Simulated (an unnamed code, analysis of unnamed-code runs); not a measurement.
# Charge state 0 of V_F (site 2) in SrMgF4 (Cmc2_1)

How does the lattice of SrMgF4 (Cmc2_1) respond to V_F (site 2) at charge 0, and which states lie at the filling edge? The model is a cell of 216 host atoms with 1 F taken out.

Main program and level: unnamed code; plane-wave PAW DFT, PBEsol; relaxation and single points of a defect supercell.

### Step 1. Starting point

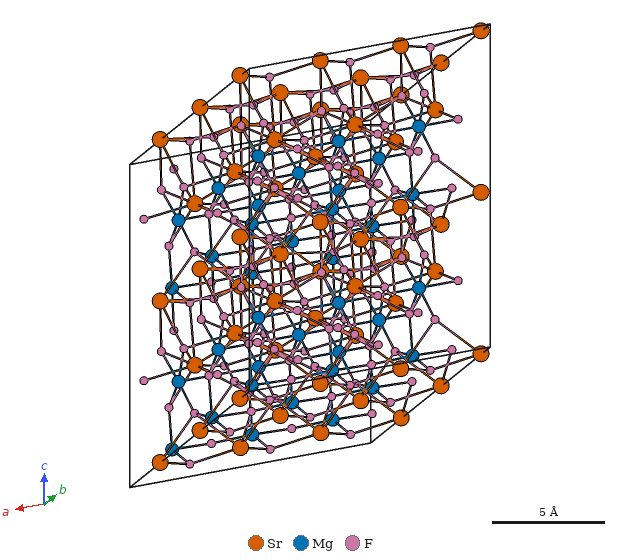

The starting structure, seen from a free direction (strontium orange, magnesium blue, fluorine pink). Some periodic images of atoms are drawn too.

The cell holds 215 atoms: 36 Sr, 36 Mg and 143 F. Its edges and angles: a = 11.789 Å, b = 16.816 Å, c = 15.006 Å, α = 90.0°, β = 105.2°, γ = 90.0°. It derives from SrMgF4 (space group Cmc2_1). Nearest the centre at fractional (0.280, 0.397, 0.339): Mg4 at 1.96 Å, Sr97 at 2.48 Å, Sr26 at 2.48 Å, F10 at 2.75 Å, F30 at 2.78 Å, F104 at 2.79 Å, F32 at 2.79 Å, F83 at 2.85 Å.

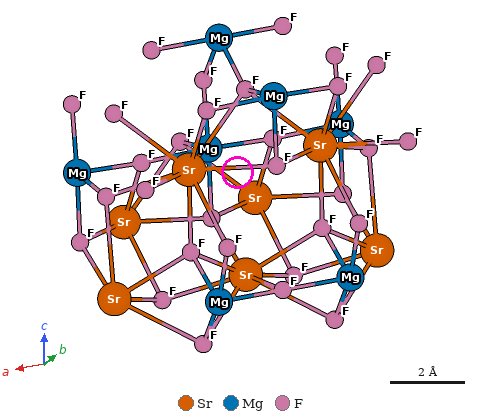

The atoms within 5 Å of the centre. A ring marks the centre wherever it is empty.

Screening for the image-charge correction: ε∞ = (2.24, 2.16, 2.21), ε0 = (7.57, 17.43, 8.17), computed on the host (DFPT, PBEsol).

The cell's shortest repeat is 11.8 Å.

The total moment is held at 1 μB.

### Step 2. Relaxing the atoms, PBEsol

Each atom starts 0.08 Å or so off its site in a random direction. Forces are taken at the zone centre alone. The electron count is odd, so at least one spin is unpaired; this run locks the moment at 1 μB.

q0_M1.relax_smeared/input.yaml

```yaml
crystal:
  lattice:
    - [3.92954241, 0.0, 0.0]
    - [0.0, 0.0, -5.60544455]
    - [-1.96477121, 7.24099397, 0.0]
  atoms:
    - { symbol: Sr, position: [0.65978086, 0.96071769, 0.31956173] }
    - { symbol: Sr, position: [0.34021914, 0.46071769, 0.68043828] }
    - { symbol: Mg, position: [0.08398641, 0.40507463, 0.16797282] }
    - { symbol: Mg, position: [0.91601359, 0.90507463, 0.83202718] }
    - { symbol: F, position: [0.16138361, 0.69183168, 0.32276723] }
    - { symbol: F, position: [0.83861639, 0.19183168, 0.67723277] }
    - { symbol: F, position: [0.96475312, 0.56635698, 0.92950623] }
    - { symbol: F, position: [0.03524688, 0.06635698, 0.07049377] }
    - { symbol: F, position: [0.20213449, 0.21277223, 0.40426898] }
    - { symbol: F, position: [0.79786551, 0.71277223, 0.59573102] }
    - { symbol: F, position: [0.58582845, 0.38026579, 0.17165689] }
    - { symbol: F, position: [0.41417155, 0.88026579, 0.82834311] }
  supercell: [3, 3, 2]
  defects: [{ vacancy: 29 }]
basis:
  ecutwfc: 420
  xc_grid: 2
hamiltonian:
  xc: pbesol
kpoints:
  mp_grid: { grid: [1, 1, 1] }
magnetization:
  spin_polarized: true
  initial_magnetization: 1
  spin_locking: { lock_magnetization: hard }
scf:
  occupations: { method: fermi_dirac, width: 0.01 }
  max_iter: 100
output:
  forces: true
  charged_corrections: { epsilon: [2.24, 2.16, 2.21], static_epsilon: [7.57, 17.43, 8.17] }
relax:
  f_tol: 0.01
  max_steps: 80
  random_displacement: { amplitude: 0.08, seed: 7 }
checkpoint:
  write: "../q0_M1.relax_smeared.run"
  compress: false
  write_wavefunctions: true
  write_every: 100000
```

Command:

```console
$ dft run input.yaml --threads 12 --pin off --max-ram 56524MiB --backend cuda --events-out ev --progress --plain --runs-dir out
```

Numbers of over 12 decimals in the logs are rounded to 6 here.

Output:

```text
[... repeated set-up lines and file paths are left out, and long positions are rounded to six places ...]
Engine: dft, aarch64-unknown-linux-gnu
Pseudopotentials: kind: paw
Pseudopotential: Sr, paw, valence charge 10, recommended cutoff 420 eV (normal), Sr.paw
Pseudopotential: Mg, paw, valence charge 10, recommended cutoff 420 eV (normal), Mg.paw
Pseudopotential: F, paw, valence charge 7, recommended cutoff 420 eV (normal), F.paw
Functional definition: PBEsol
  exchange = pbesol_x
  correlation = pbesol_c
[...]
Crystal: 215 atoms, lattice volume = 2870.931 Å³
Basis set: ecut = 420 eV, 56191 PW (Γ), exchange–correlation on 160×240×216 points (8 copies of the dense FFT grid, shifted against one another)
Bands: 1076, of which v1, the nominal top of the filled ones, is band 861 counted from 1 (860 counted from 0)
Symmetry: 1 space group operations
k-points: 1
Non-local potential: Sr, projectors of the file, l = 0: 3, l = 1: 2, l = 2: 2
Non-local potential: Mg, projectors of the file, l = 0: 3, l = 1: 2, l = 2: 1
Non-local potential: F, projectors of the file, l = 0: 2, l = 1: 2, l = 2: 1
PAW form: soft (Blöchl's): semilocal exchange-correlation on the pseudo side does not see the compensation charge
PAW frozen core: Sr, regenerated for the run's functional, and the local potential with it (the file was generated under x = pbe(κ = 0.804, μ = 0.219515), c = pbe(β = 0.066725))
PAW frozen core: Mg, regenerated for the run's functional, and the local potential with it (the file was generated under x = pbe(κ = 0.804, μ = 0.219515), c = pbe(β = 0.066725))
PAW frozen core: F, regenerated for the run's functional, and the local potential with it (the file was generated under x = pbe(κ = 0.804, μ = 0.219515), c = pbe(β = 0.066725))
PAW one-centre angular grid: Sr, 110 points (default); XC on 64 Gauss nodes
PAW one-centre angular grid: Mg, 110 points (default); XC on 64 Gauss nodes
PAW one-centre angular grid: F, 110 points (default); XC on 64 Gauss nodes
Initial density: superposition of atomic densities (chi_scale 0.1, normalization cell, long waves kept (reshape's long-wave potential 0.36 eV rms))
Starting moments: Σ|m| = 1 μB on 215 of 215 sites
Initial wavefunctions: pseudopotential atomic-orbital guess
[...]
Functional: x = pbesol(κ = 0.804, μ = 0.123457), c = pbesol(β = 0.046)
SCF iter   1: F=—  HF=-309550.894015 eV  |F-HF|=—  |Δ(HF+E_count)|=         —  Δρ=6.43e-2 (↑6.43e-2 ↓6.42e-2)  dr2=4.18e2  dr2_m=6.58e-2  M=1.000 μB ∫|m|=1.083 μB  β_m=0.30  ethr=3.10e-3  ⟨swp⟩=7.0  Hψ=10078  notcnv=0  defer=337
preconditioner: auto → Resta (q_TF=auto, 2.505 Å⁻¹)  ε∞=3.9  [insulator: Δε(μ)=1.476 eV  Ē_g=15.121 eV  σ=0.010 eV  W_gap=1.00  n_scr=766 (ndim 8)  ℏωp=25.6 eV  f_vac=0.001  D(μ)=0.00/eV (n_scr^D=0)  ε∞_Penn≈3.9]
spin=Collinear: Resta preconditioning applied to the charge; magnetization (m = ρ↑ − ρ↓) channel mixes plain (no charge-response kernel on spin).
SCF iter   2: F=—  HF=-309453.475885 eV  |F-HF|=—  |Δ(HF+E_count)|=    9.74e1  Δρ=2.85e-2 (↑2.84e-2 ↓2.85e-2)  dr2=1.17e2  dr2_m=3.74e-2  M=1.000 μB ∫|m|=1.061 μB  β_m=0.42  ethr=3.10e-3  ⟨swp⟩=3.0  Hψ=4122  notcnv=0  defer=418
[...]
SCF iter  11: F=-309409.170725 eV  HF=-309409.170725 eV  |F-HF|=2.43e-8  |Δ(HF+E_count)|=   1.04e-5  Δρ=3.33e-6 (↑3.28e-6 ↓3.33e-6)  dr2=1.03e-6  dr2_m=2.83e-10  M=1.000 μB ∫|m|=1.017 μB  ethr=1.45e-10  ⟨swp⟩=4.0  Hψ=6783  notcnv=0
SCF 1 converged in 11 iterations: F = -309409.170725 eV  dr2 = 1.03e-6
  greatest PAW one-centre occupation: 1.000 electrons in one spin orbital (limit 2), on the Mg atom at site 49 (counted from 0), in its partial waves of l = 0
relax step   1: F+E_penalty+E_count = -309409.17072502 eV  Δ(F+E_penalty+E_count) = +0.000e0 eV  max|allowed force component| = 1.667e0 eV/Å  Δτ_max = 0.0000 Å  (11 SCF iters, dr2 threshold 2.50e-6 eV, accepted)
[... the SCF cycles and remarks between the steps are left out from here to the last step ...]
relax step   2: F+E_penalty+E_count = -309412.05030037 eV  Δ(F+E_penalty+E_count) = -2.880e0 eV  max|allowed force component| = 1.131e0 eV/Å  Δτ_max = 0.1913 Å  (7 SCF iters, dr2 threshold 1.00e-4 eV, accepted)
relax step   3: F+E_penalty+E_count = -309414.08738190 eV  Δ(F+E_penalty+E_count) = -2.037e0 eV  max|allowed force component| = 1.413e-1 eV/Å  Δτ_max = 0.2000 Å  (7 SCF iters, dr2 threshold 8.00e-5 eV, accepted)
relax step   4: F+E_penalty+E_count = -309414.11816537 eV  Δ(F+E_penalty+E_count) = -3.078e-2 eV  max|allowed force component| = 4.954e-2 eV/Å  Δτ_max = 0.0505 Å  (7 SCF iters, dr2 threshold 1.25e-6 eV, accepted)
relax step   5: F+E_penalty+E_count = -309414.11735823 eV  Δ(F+E_penalty+E_count) = +8.071e-4 eV  max|allowed force component| = 6.001e-2 eV/Å  Δτ_max = 0.0519 Å  (8 SCF iters, dr2 threshold 1.53e-7 eV, rejected (line search))
relax step   6: F+E_penalty+E_count = -309414.12104294 eV  Δ(F+E_penalty+E_count) = -2.878e-3 eV  max|allowed force component| = 2.262e-2 eV/Å  Δτ_max = 0.0217 Å  (7 SCF iters, accepted)
[...]
SCF 7 converged in 6 iterations: F = -309414.122050 eV  dr2 = 8.17e-8
relax step   7: F+E_penalty+E_count = -309414.12205023 eV  Δ(F+E_penalty+E_count) = -1.007e-3 eV  max|allowed force component| = 6.258e-3 eV/Å  Δτ_max = 0.0089 Å  (6 SCF iters, accepted)
[...]
SCF converged after 6 iterations
[...]
- { symbol: Mg, position: [0.695259, 0.135049, 0.584569] }
    - { symbol: Mg, position: [0.971891, 0.301456, 0.916366] }
    - { symbol: F, position: [0.721003, 0.230580, 0.662092] }
    - { symbol: F, position: [0.945582, 0.063556, 0.837674] }
    - { symbol: F, position: [0.987981, 0.188166, 0.964561] }
    - { symbol: F, position: [0.679322, 0.022150, 0.535568] }
    - { symbol: F, position: [0.732890, 0.070720, 0.702596] }
    - { symbol: F, position: [0.934589, 0.237814, 0.798282] }
    - { symbol: F, position: [0.863186, 0.126303, 0.588868] }
    - { symbol: F, position: [0.804754, 0.293181, 0.913787] }
    - { symbol: Sr, position: [0.886229, 0.653435, 0.158935] }
    - { symbol: Sr, position: [0.781528, 0.485240, 0.343637] }
    - { symbol: Mg, position: [0.695236, 0.468567, 0.084836] }
    - { symbol: Mg, position: [0.971823, 0.635356, 0.416328] }
    - { symbol: F, position: [0.720212, 0.565085, 0.159544] }
    - { symbol: F, position: [0.947888, 0.396659, 0.337106] }
    - { symbol: F, position: [0.990390, 0.521709, 0.464217] }
    - { symbol: F, position: [0.678432, 0.356194, 0.035765] }
    - { symbol: F, position: [0.734823, 0.405071, 0.203597] }
    - { symbol: F, position: [0.929638, 0.571415, 0.297899] }
    - { symbol: F, position: [0.863804, 0.460414, 0.089245] }
    - { symbol: F, position: [0.806332, 0.625370, 0.418184] }
    - { symbol: Sr, position: [0.886814, 0.653062, 0.659448] }
    - { symbol: Sr, position: [0.780492, 0.487064, 0.839968] }
    - { symbol: Mg, position: [0.694639, 0.468332, 0.584199] }
    - { symbol: Mg, position: [0.972419, 0.635080, 0.916474] }
    - { symbol: F, position: [0.720847, 0.563742, 0.661984] }
    - { symbol: F, position: [0.947334, 0.397273, 0.839721] }
    - { symbol: F, position: [0.985847, 0.522316, 0.965446] }
    - { symbol: F, position: [0.679771, 0.355676, 0.535273] }
    - { symbol: F, position: [0.735409, 0.404110, 0.702212] }
    - { symbol: F, position: [0.933674, 0.571024, 0.798220] }
    - { symbol: F, position: [0.861721, 0.461291, 0.584427] }
    - { symbol: F, position: [0.804664, 0.627417, 0.913606] }
    - { symbol: Sr, position: [0.886597, 0.986609, 0.159726] }
    - { symbol: Sr, position: [0.779931, 0.821254, 0.339128] }
    - { symbol: Mg, position: [0.694916, 0.801805, 0.083904] }
    - { symbol: Mg, position: [0.972501, 0.968544, 0.416359] }
    - { symbol: F, position: [0.720970, 0.896690, 0.162690] }
    - { symbol: F, position: [0.945295, 0.730946, 0.339275] }
    - { symbol: F, position: [0.988018, 0.855734, 0.465202] }
    - { symbol: F, position: [0.678956, 0.689338, 0.034607] }
    - { symbol: F, position: [0.733831, 0.737416, 0.201680] }
    - { symbol: F, position: [0.933827, 0.904459, 0.298125] }
    - { symbol: F, position: [0.862244, 0.793944, 0.085806] }
    - { symbol: F, position: [0.804590, 0.960857, 0.413055] }
    - { symbol: Sr, position: [0.887213, 0.987436, 0.661297] }
    - { symbol: Sr, position: [0.780326, 0.819974, 0.840711] }
    - { symbol: Mg, position: [0.695213, 0.801587, 0.584242] }
    - { symbol: Mg, position: [0.972339, 0.968306, 0.915952] }
    - { symbol: F, position: [0.721144, 0.897174, 0.661495] }
    - { symbol: F, position: [0.947437, 0.730814, 0.839568] }
    - { symbol: F, position: [0.989923, 0.855704, 0.965244] }
    - { symbol: F, position: [0.677289, 0.688469, 0.535852] }
    - { symbol: F, position: [0.734949, 0.737498, 0.702489] }
    - { symbol: F, position: [0.931952, 0.903892, 0.798233] }
    - { symbol: F, position: [0.862176, 0.792380, 0.585612] }
    - { symbol: F, position: [0.805464, 0.960200, 0.915247] }
```

The job ended after 20 s (1 × NVIDIA GB200 with 12 threads of Arm Neoverse V2, shared host; peak memory 4.7 GiB).

Relaxation path:

| step | energy less that of the first step (eV) | largest force component (eV/Å) |
| --- | --- | --- |
| 1 | 0.0000 | 1.6671 |
| 3 | -4.9167 | 0.1413 |
| 5 | -4.9466 | 0.0600 |
| 7 | -4.9513 | 0.0063 |

Relaxation step 5 was tried and not accepted.

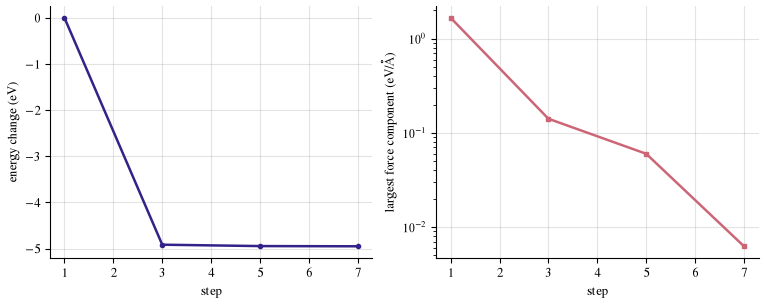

Energy and largest force along the relaxation.

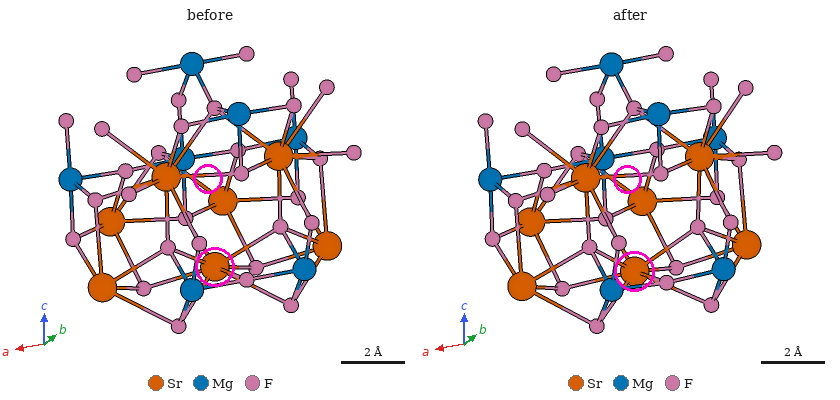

Before and after: the atoms that start within 5 Å of the centre. Sr1, which moves most, is ringed if it is among them. A ring with no atom in it marks the empty centre.

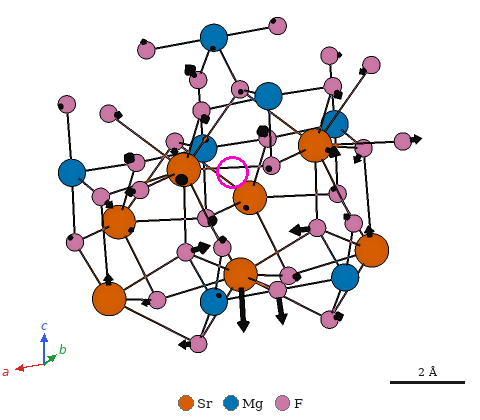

Displacements in the relaxation from the typed sites near the centre, exaggerated, the mean shift taken out; the longest in the cell stands for 0.15 Å. A ring marks the centre wherever it is empty.

The atoms that moved most (Å, from the sites as typed, ahead of the random displacement, the mean shift of all atoms taken out):

| atom | dx | dy | dz | length |
| --- | --- | --- | --- | --- |
| Sr1 | -0.001 | -0.131 | 0.078 | 0.152 |
| F34 | 0.000 | -0.088 | 0.026 | 0.092 |
| F104 | -0.071 | 0.007 | 0.008 | 0.072 |
| F24 | -0.001 | 0.072 | 0.002 | 0.072 |
| F32 | 0.071 | 0.006 | 0.008 | 0.072 |
| F115 | 0.004 | 0.052 | 0.044 | 0.068 |
| F155 | 0.000 | -0.034 | -0.053 | 0.063 |
| F12 | -0.006 | 0.042 | 0.045 | 0.062 |

The largest force component ends at 0.0063 eV/Å, within the tolerance of 0.01 eV/Å. The energy fell by 4.95 eV, counted from the randomly displaced start.

The atoms nearest to the centre after the run:

| atom | distance (Å) |
| --- | --- |
| Mg4 | 1.954 |
| Sr26 | 2.520 |
| Sr97 | 2.525 |
| F10 | 2.716 |
| F32 | 2.731 |
| F104 | 2.734 |
| F30 | 2.787 |
| F83 | 2.894 |
| F12 | 2.895 |

### Step 3. Single point

This run also reports how far each state near the gap is spread, and the spin density at the nuclei.

q0_M1.point/input.yaml

```yaml
crystal:
  checkpoint: "../q0_M1.relax_smeared.run"
  host: checkpoint
basis:
  ecutwfc: 420
  xc_grid: 2
hamiltonian:
  xc: pbesol
kpoints:
  mp_grid: { grid: [1, 1, 1] }
magnetization:
  spin_polarized: true
  initial_magnetization: 1
  spin_locking: { lock_magnetization: hard }
scf:
  occupations: { method: fermi_dirac, width: 0.01 }
  max_iter: 100
output:
  forces: true
  eigenvalues: true
  charged_corrections:
    epsilon: [2.24, 2.16, 2.21]
    static_epsilon: [7.57, 17.43, 8.17]
    defect_position: [0.279539, 0.397277, 0.338616]
  eigenstates: { localisation: true }
  populations: true
  efg: {}
  band_densities: [{ bands: [v1, v1] }, { bands: [c1, c1] }]
  write_density: true
  write_potential: true
  volumetric_format: npy
  elf: true
checkpoint:
  read: "../q0_M1.relax_smeared.run"
  write: "../q0_M1.point.run"
  compress: false
  write_wavefunctions: false
  write_every: 100000
```

Output:

```text
crystal.checkpoint: the structure is that of <dir>, a `relax` run, at its step 7: its result, under pbesol at a charge of 0 e; 215 atoms read, 0 with a starting moment; crystal.structure_sha256 for th [...]
Sr: output.efg is read without spin–orbit coupling, which moves field gradients at and beside such atoms by some per cent and up to a factor of two; PAW files take it under magnetization.noncollinear  [...]
[...]
Crystal: 215 atoms, lattice volume = 2870.931 Å³
[...]
SCF iter   1: F=—  HF=-309414.122050 eV  |F-HF|=—  |Δ(HF+E_count)|=         —  Δρ=8.79e-7 (↑8.75e-7 ↓8.79e-7)  dr2=8.15e-8  dr2_m=4.95e-11  M=1.000 μB ∫|m|=1.016 μB  β_m=0.30  ethr=1.50e-11  ⟨swp⟩=5.0 [...]
[...]
SCF iter   2: F=-309414.122050 eV  HF=-309414.122050 eV  |F-HF|=2.60e-8  |Δ(HF+E_count)|=   1.58e-8  Δρ=6.03e-7 (↑6.01e-7 ↓6.03e-7)  dr2=4.67e-8  dr2_m=2.99e-11  M=1.000 μB ∫|m|=1.016 μB  ethr=4.74e-1 [...]
SCF 1 converged in 2 iterations: F = -309414.122050 eV  dr2 = 4.67e-8
[...]
SCF converged after 2 iterations
[...]
spilling = 0.006502 (of n_electrons = 1721.000000)
--- Band densities, each state counted as filled ---
[...]
```

Elapsed: 18 s, on 1 × NVIDIA GB200 with 12 threads; peak memory 3.8 GiB; 2.2 min of CPU time.

From eigenstates.tsv, first k-point; energies on the run's zero. The participation number counts the atoms that a state is spread over, of 215; bands count from 0.

| spin | band | energy (eV) | occupation | participation | largest share on | share |
| --- | --- | --- | --- | --- | --- | --- |
| down | 854 | 2.859 | 1.00 | 67.0 | F143 | 0.05 |
| down | 855 | 2.862 | 1.00 | 62.8 | F208 | 0.04 |
| down | 856 | 2.868 | 1.00 | 60.4 | F172 | 0.05 |
| down | 857 | 2.884 | 1.00 | 69.3 | F59 | 0.05 |
| down | 858 | 2.891 | 1.00 | 84.5 | F166 | 0.03 |
| down | 859 | 2.913 | 1.00 | 92.8 | F148 | 0.03 |
| down | 860 | 9.541 | 0.00 | 42.7 | Mg4 | 0.10 |
| down | 861 | 10.101 | 0.00 | 41.6 | Mg4 | 0.11 |
| down | 862 | 10.576 | 0.00 | 151.4 | F11 | 0.01 |
| down | 863 | 10.675 | 0.00 | 100.0 | F175 | 0.02 |
| down | 864 | 10.792 | 0.00 | 103.0 | F190 | 0.02 |
| up | 855 | 2.862 | 1.00 | 61.5 | F208 | 0.04 |
| up | 856 | 2.868 | 1.00 | 59.8 | F172 | 0.05 |
| up | 857 | 2.883 | 1.00 | 66.9 | F59 | 0.05 |
| up | 858 | 2.890 | 1.00 | 84.3 | F166 | 0.03 |
| up | 859 | 2.912 | 1.00 | 92.8 | F148 | 0.03 |
| up | 860 | 8.474 | 1.00 | 7.8 | Mg4 | 0.29 |
| up | 861 | 9.851 | 0.00 | 187.8 | Mg4 | 0.01 |
| up | 862 | 10.566 | 0.00 | 150.0 | F11 | 0.01 |
| up | 863 | 10.647 | 0.00 | 107.6 | F175 | 0.02 |
| up | 864 | 10.712 | 0.00 | 105.9 | Sr97 | 0.02 |
| up | 865 | 11.084 | 0.00 | 65.0 | Sr97 | 0.07 |

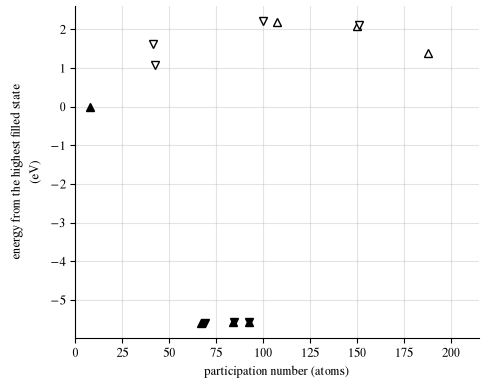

States next to the filling edge at the first k-point: energy against spread. Filled marks are occupied, open marks empty; triangles up and down are the spins.

Under PBEsol at the zone centre alone, the highest filled state is spin up, spread over 8 of 215 atoms, and the lowest empty one, 1.07 eV above it, is spin down, spread over 43 of 215 atoms.

The atoms' spheres hold 0.16 of the 1 μB, none over 0.03 μB.

Contact couplings A = (2/3) μ0 ge μB gN μN ρs / (2S h), for each element's most abundant magnetic isotope:

| atom | isotope | distance from the centre (Å) | contact spin density (e/Å³) | A (MHz) |
| --- | --- | --- | --- | --- |
| F115 | 19F | 3.00 | 0.441 | 274.9 |
| F12 | 19F | 2.90 | 0.431 | 269.0 |
| F83 | 19F | 2.89 | 0.431 | 268.8 |
| F10 | 19F | 2.72 | 0.372 | 231.8 |
| F30 | 19F | 2.79 | 0.338 | 210.7 |
| F32 | 19F | 2.73 | 0.215 | 134.0 |
| F104 | 19F | 2.73 | 0.215 | 133.8 |
| Sr26 | 87Sr | 2.52 | 2.48 | -71.5 |
| Sr97 | 87Sr | 2.53 | 2.47 | -71.1 |
| Mg4 | 25Mg | 1.95 | 1.73 | -70.1 |

From the caveats of place-levels on the PBEsol run of this state at the zone centre alone, each cut to its opening words:

- charge 0 (1 μB): its only k-point is the zone centre, where a defect's energies can be off by tenths of an eV or more
- charge 0 (1 μB): its displacements don't fall off away from the defect: farther atoms stand 0.014 Å off the host's places

### Step 4. Results

```yaml
charge: 0
total_moment: 1.00 μB, locked in the input
energy_gained_in_the_first_finished_relaxation_of_this_state_as_set_up: 4.95 eV, from the randomly displaced start
largest_displacement_from_the_ideal_sites: 0.15 Å
atoms_nearest_to_the_centre: Mg 1.95, Sr 2.52, Sr 2.53, F 2.72, F 2.73, F 2.73, F 2.79 Å
highest_filled_state_at_the_first_k_point: spin up, spread over 8 of 215 atoms
lowest_empty_state_at_the_first_k_point: 1.07 eV above it, spin down, spread over 43 of 215 atoms
largest_contact_hyperfine_coupling: 275 MHz (19F, F115)
```

In words: At charge 0 the cell relaxes by 4.95 eV from its start (a figure that depends in part on that start) in its first finished relaxation; after the last one (PBEsol) atoms stand up to 0.15 Å from the ideal sites; at the first k-point the highest filled state is spread over 8 of 215 atoms and the lowest empty one lies 1.07 eV above it. place-levels (PBEsol) holds charge 0 at 1 μB. The energy fell by 4.951 eV from the randomly displaced start; against the sites as typed, Sr1 ends farthest off, by 0.15 Å, once the mean shift is taken out. Keep in mind: PBEsol makes the gap too small and tends to spread out bound carriers.

[Logs are printed without paths, hosts, clocks, repeated set-up lines and the standing remarks that a program may print on its own settings, such as how far it seeks lower states.]

[Hosts, paths, dates, database ids (printed as entryN), source tags and the programs' standing remarks are cut or masked in the printed files.]

[A defect's name tells the site on which it was built; relaxed atoms can leave that site.]

[For some hosts the program warned that the k-mesh of the response run may be too coarse for force constants and the static dielectric constant; such warnings are not shown here.]
